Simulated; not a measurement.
# Ga2Se3 (Cc): how G0W0 depends on its starting point, part 2 of 2

One-shot GW is not self-consistent; how far does the start matter for Ga2Se3 (Cc)?

G0W0 on several functionals, plane waves, PAW. Known limits of the many-body steps: not at the basis limit; no spin-orbit coupling; coarse k mesh.

So far. Step 2 (G0W0 on LDA): The gap on the mesh goes from 0.98 eV to 1.94 eV, a correction of +0.96 eV. Between the two edge states, bare exchange in place of the xc potential would open the gap by 6.86 eV, and correlation takes back 5.90 eV. Step 3 (G0W0 on HSE06): Against the run with 2×2×2 mesh, 557 empty bands, screening to 100 eV, PAW set soft_1 files on LDA, the gap moves by +0.67 eV, while the start moved by +1.17 eV.

In doubt: masses and optical values from hybrid runs of this build are listed as unsure (steps 3, 4, 5), which bears on the screening that GW takes from such a start.

### Step 4. G0W0 on PBE0

This step: G0W0 on PBE0, plane waves, PAW; PAW set soft_1.

The input, input.yaml:

```yaml
crystal:
  lattice:
    - [3.33, -5.825, 0.0]
    - [3.33, 5.825, 0.0]
    - [-2.0713146338, 0.0, 6.3297121331]
  atoms:
    - { symbol: Ga, position: [0.2131, 0.7267, 0.9967] }
    - { symbol: Ga, position: [0.7267, 0.2131, 0.4967] }
    - { symbol: Ga, position: [0.5798, 0.4202, 0.0] }
    - { symbol: Ga, position: [0.4202, 0.5798, 0.5] }
    - { symbol: Se, position: [0.6161, 0.1017, 0.1073] }
    - { symbol: Se, position: [0.1017, 0.6161, 0.6073] }
    - { symbol: Se, position: [0.2504, 0.414, 0.1116] }
    - { symbol: Se, position: [0.414, 0.2504, 0.6116] }
    - { symbol: Se, position: [0.9481, 0.7895, 0.1368] }
    - { symbol: Se, position: [0.7895, 0.9481, 0.6368] }
kpoints:
  mp_grid: { grid: [2, 2, 2] }
hamiltonian:
  xc: pbe0
  pseudopotentials: { kind: paw, paw: { folder: soft_1 } }
scf:
  occupations: { method: fixed }
gw:
  n_empty_bands: 557
  ecut_chi: 100
  qp_bands: [v3, c3]
  qp_kpoints: band_edges
  screening: { model: contour_deformation }
```

Run with:

```
$ dft run input.yaml --threads 4 --pin off --max-ram 138240MiB --backend cuda --events-out ev --progress --plain --runs-dir out --devices 1 --max-vram 26GiB
```

Numbers of over 12 decimals in the logs are rounded to 6 here.

Log:

```text
GPUs: using 1 of 1 available (devices: 1).
[...]
GPU FFT provider: cuFFT
GPU libraries: cuBLAS 13.8.2, cuFFT 12.4.0, cuSOLVER 12.3.4
Crystal: 10 atoms, lattice volume = 245.558 Å³
Basis set: ecut = 420 eV, 4803 PW (Γ)
Bands: 89, of which v1, the nominal top of the filled ones, is band 74 counted from 1 (73 counted from 0)
Symmetry: 2 space group operations
[...]
k-points: 6 of 8
[...]
1    72      4.8963   -18.1599     1.7749   -16.4167  0.7945     4.9280     4.9280  root
     1    73      5.4347   -17.8628     1.8466   -16.0273  0.7909     5.4458     5.4458  root
[...]
5    74      4.9566   -17.2011     1.9793   -15.2142  0.7849     4.9490     4.9490  root
     5    75     10.2136    -8.7241    -3.7122   -12.3709  0.8118    10.1481    10.1481  root
     5    76     10.2136    -8.7241    -3.7122   -12.3709  0.8118    10.1481    10.1481  root
     5    77     10.3916    -9.5747    -3.7616   -13.3106  0.8077    10.3658    10.3658  root
[key lines of the parts left out:]
Free energy (F): -47963.357537 eV
Fermi energy:    5.875804 eV
```

Wall time 71 s (1 × NVIDIA H100 80GB HBM3 (shared by 3 runs) with 4 threads of AMD EPYC 7R13 (Zen 3), shared host); peak memory 2.1 GiB.

This step gave:

| Item | Value |
| --- | --- |
| bands summed | 631 |
| RPA ε∞ on this mesh (eigenvalues) | 6.063, 6.243, 6.410 |
| plane waves in the screening matrix | 577 |
| G0W0 gap on the mesh | 2.822 eV |
| k of the valence top | 0, 0, 0 |
| k of the conduction bottom | 0, 0, 0 |
| starting gap on the mesh | 2.831 eV |
| least direct G0W0 gap on the computed points | 2.822 eV |

Against the run with 2×2×2 mesh, 557 empty bands, screening to 100 eV, PAW set soft_1 files on HSE06, the gap moves by +0.21 eV, while the start moved by +0.68 eV.

### Step 5. G0W0 on Hartree-Fock

This step: G0W0 on Hartree-Fock, plane waves, PAW; PAW set soft_1.

Changes to input.yaml since step 4:

```diff
@@ -19,3 +19,3 @@
 hamiltonian:
-  xc: pbe0
+  xc: hf
   pseudopotentials: { kind: paw, paw: { folder: soft_1 } }
```

Log:

```text
GPUs: using 1 of 1 available (devices: 1).
[...]
GPU FFT provider: cuFFT
GPU libraries: cuBLAS 13.8.2, cuFFT 12.4.0, cuSOLVER 12.3.4
Crystal: 10 atoms, lattice volume = 245.558 Å³
Basis set: ecut = 420 eV, 4803 PW (Γ)
Bands: 89, of which v1, the nominal top of the filled ones, is band 74 counted from 1 (73 counted from 0)
Symmetry: 2 space group operations
[...]
k-points: 6 of 8
[...]
1    72      3.1449   -18.1160     1.3365   -18.0163  0.8768     4.3766     4.3817  root
     1    73      3.6842   -17.9065     1.3573   -17.8140  0.8760     4.9435     4.9490  root
[...]
5    74      3.0893   -17.3637     1.4368   -17.2915  0.8735     4.4469     4.4539  root
     5    75     13.9552    -7.2133    -2.8951    -7.2843  0.8877    11.1552    11.1310  root
     5    76     13.9552    -7.2133    -2.8951    -7.2843  0.8877    11.1552    11.1310  root
     5    77     14.2275    -7.8601    -2.9618    -7.9249  0.8853    11.3564    11.3305  root
[key lines of the parts left out:]
Free energy (F): -47565.033999 eV
Fermi energy:    4.202814 eV
```

The job ended after 93 s (1 × NVIDIA H100 80GB HBM3 (shared by 3 runs) with 4 threads; peak memory 2.1 GiB; 2.2 min of CPU time).

Numbers from this step:

* bands summed: 631
* RPA ε∞ on this mesh (eigenvalues): 2.975, 2.988, 3.074
* plane waves in the screening matrix: 577
* G0W0 gap on the mesh: 4.362 eV
* k of the valence top: 0, 0, 0
* k of the conduction bottom: 0, 0, 0
* starting gap on the mesh: 8.474 eV
* least direct G0W0 gap on the computed points: 4.362 eV

Against the run with 2×2×2 mesh, 557 empty bands, screening to 100 eV, PAW set soft_1 files on PBE0, the gap moves by +1.54 eV, while the start moved by +5.64 eV.

### Step 6. The starts together

All on the 2×2×2 mesh with 557 empty bands and screening to 100 eV. Times are wall times on 1 × NVIDIA H100 80GB HBM3 (shared by 3 runs) with 4 threads of AMD EPYC 7R13 (Zen 3), shared host, good to a factor of about two.

| start | starting gap (eV) | shift (eV) | G0W0 gap (eV) | RPA ε∞ (harmonic mean) | Z (valence, conduction) | time |
| --- | --- | --- | --- | --- | --- | --- |
| LDA | 0.98 | +0.96 | 1.94 | 15.74 | 0.72, 0.75 | 14 s |
| HSE06 | 2.15 | +0.46 | 2.61 | 7.18 | 0.78, 0.80 | 77 s |
| PBE0 | 2.83 | −0.01 | 2.82 | 6.24 | 0.79, 0.81 | 71 s |
| Hartree-Fock | 8.47 | −4.11 | 4.36 | 3.01 | 0.88, 0.89 | 93 s |

How the two edges are built up, in eV (the quasiparticle level is the starting level plus Σx plus Σc less Vxc):

| run | edge | start | Σx | Σc | Vxc | Z | QP |
| --- | --- | --- | --- | --- | --- | --- | --- |
| LDA | valence top | 6.52 | -18.10 | 2.03 | -15.73 | 0.72 | 6.19 |
| LDA | conduction bottom | 7.50 | -10.37 | -3.87 | -14.86 | 0.75 | 8.13 |
| HSE06 | valence top | 6.24 | -18.09 | 1.88 | -15.98 | 0.78 | 6.01 |
| HSE06 | conduction bottom | 8.39 | -9.92 | -3.71 | -13.86 | 0.80 | 8.62 |
| PBE0 | valence top | 5.88 | -18.11 | 1.77 | -16.36 | 0.79 | 5.90 |
| PBE0 | conduction bottom | 8.71 | -9.90 | -3.62 | -13.54 | 0.81 | 8.72 |
| Hartree-Fock | valence top | 4.20 | -18.09 | 1.31 | -18.00 | 0.88 | 5.43 |
| Hartree-Fock | conduction bottom | 12.68 | -8.86 | -2.98 | -8.95 | 0.89 | 9.79 |

For a hybrid start, Vxc holds its share of exact exchange.

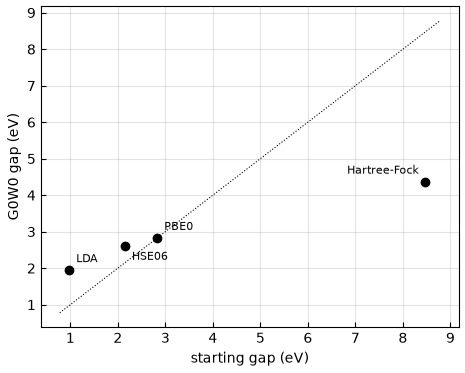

G0W0 gap against starting gap; on the dotted line the correction would vanish.

### Step 7. Outcome

| Property | Result |
| --- | --- |
| G0W0@LDA | 1.94 eV (start 0.98 eV) |
| G0W0@HSE06 | 2.61 eV (start 2.15 eV) |
| G0W0@PBE0 | 2.82 eV (start 2.83 eV) |
| G0W0@Hartree-Fock | 4.36 eV (start 8.47 eV) |
| known limits | not at the basis limit; no spin-orbit coupling; coarse k mesh |

**Reading.** The starting gaps span 7.50 eV and the G0W0 gaps 2.42 eV. Between LDA and Hartree-Fock, 2.42 eV of the 7.50 eV survives, 32 %. Hartree-Fock screens less than LDA (ε∞ 3.01 against 15.74). Of the 2.42 eV by which its G0W0 gap is higher, the correlation part gives +1.61 eV, and exchange with the one-particle terms, which follow the orbitals, +0.81 eV. On Hartree-Fock the correction is negative: that start lies above its own G0W0 value. The smallest correction, −0.01 eV, is on PBE0, the start nearest to reproducing itself. Bands and cutoff are finite, so the gap is not at the basis limit. The miss can reach some tenths of an eV and take either sign; the mesh is an error of its own. The 2×2×2 mesh is coarse for this cell (its supercell is 13 Å along the shortest edge). The RPA ε∞ on it, from the LDA start, is 13.17, 15.16 and 20.51; such meshes misread the long-range screening, most where the gap is narrow. The program warns that the mesh is coarse for exact exchange, which bears on the hybrid start's gap. The many-body steps are scalar-relativistic: spin-orbit coupling is not in them.

[Paths, hosts, dates, memory and timing lines, banners, echoed tables and standing remarks are left out of the program output.]

[Logs are printed without paths, hosts, clocks, repeated set-up lines and the standing remarks that a program may print on its own settings, such as how far it seeks lower states.]

[Runs of the session that timed out or met a known fault of the program may be left out.]

[Cells called generated may have been cut or substituted from an entry of the Crystallography Open Database or the Materials Project.]

[Hosts, paths, dates, database ids (printed as entryN), source tags and the programs' standing remarks are cut or masked in the printed files.]
